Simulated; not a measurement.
# Charge states of Sr_i in SrO

A Sr interstitial, placed in a void with 8 neighbours (Sr_i) in SrO (Fm3̄m), in a supercell of 54 atoms. The total energies were computed with HSE06. Zero on the horizontal axis is the valence edge.

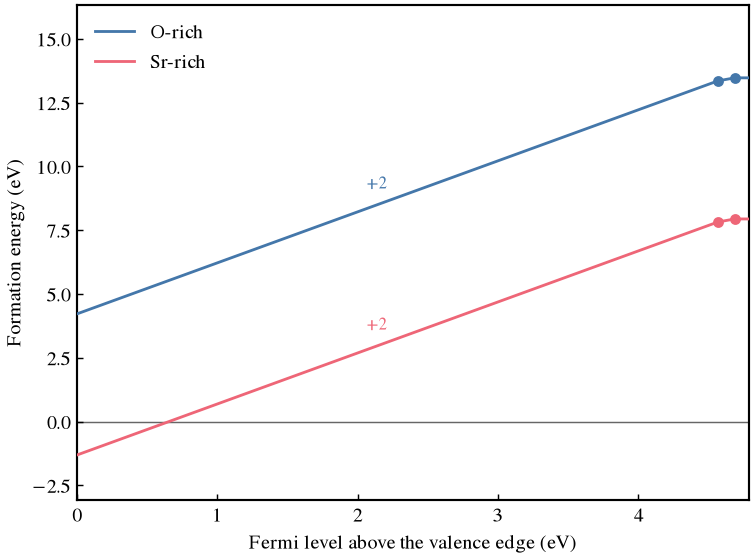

From the valence edge to the conduction edge the lowest charge state goes +2 → +1 → 0. The transition levels are ε(+2/+1) = 4.57 eV and ε(+1/0) = 4.69 eV, counted from the valence edge. ε(+1/0) lies so close to a band edge that a cell of 54 atoms can't tell it from a shallow level. ε(0/−1) lies less than 0.2 eV outside the gap, too little to rule it out inside. The range of +1 is narrower than the shift that the finite-size corrections give these levels, so it is uncertain. Going from O-rich to Sr-rich conditions lowers all formation energies by 5.53 eV and leaves the transition levels where they are. Under Sr-rich conditions the energy falls below zero for some positions of the Fermi level, where the crystal would take up the defect by itself. Compounds other than the host aren't considered in these limits. Charge states from +2 to −1 were run. Only this site was run; in some charge states another one may be lower. Charged states carry corrections for the periodic images and the potential's zero, of up to 1.32 eV. The gap is 4.79 eV in HSE06.

Wall times in the study that this comes from, which may hold more runs than are used here, all on 8 threads of Arm Neoverse V2, shared host:

| run | level | formula | atoms | charge | k-mesh | cutoff | wall time |
| --- | --- | --- | --- | --- | --- | --- | --- |
| relaxation of atoms | HSE06, spin-polarised | Sr28O27 | 55 | -1 | 1×1×1 | 420 eV | 6.6 min |
| relaxation of atoms | HSE06 | Sr28O27 | 55 | 0 | 1×1×1 | 420 eV | 4.3 min |
| relaxation of atoms | HSE06, spin-polarised | Sr28O27 | 55 | +1 | 1×1×1 | 420 eV | 8.6 min |
| relaxation of atoms | HSE06 | Sr28O27 | 55 | +2 | 1×1×1 | 420 eV | 1.9 min |
| SCF and fields at the nuclei, from a saved state | HSE06, spin-polarised | Sr28O27 | 55 | -1 | 1×1×1 | 420 eV | 7 min |
| SCF, from a saved state | HSE06 | Sr28O27 | 55 | 0 | 1×1×1 | 420 eV | 3 min |
| SCF and fields at the nuclei, from a saved state | HSE06, spin-polarised | Sr28O27 | 55 | +1 | 1×1×1 | 420 eV | 6.3 min |
| SCF, from a saved state | HSE06 | Sr28O27 | 55 | +2 | 1×1×1 | 420 eV | 2.4 min |
| SCF and bands | HSE06 | SrO | 2 | 0 | 3×3×3 | 420 eV | 3.8 min |
| place-levels (post-processing) | HSE06 | Sr28O27 | 55 | 0 | – | – | 0.2 s |

Each time is that of one step. Some steps read the files of earlier runs, which need not all be listed here.
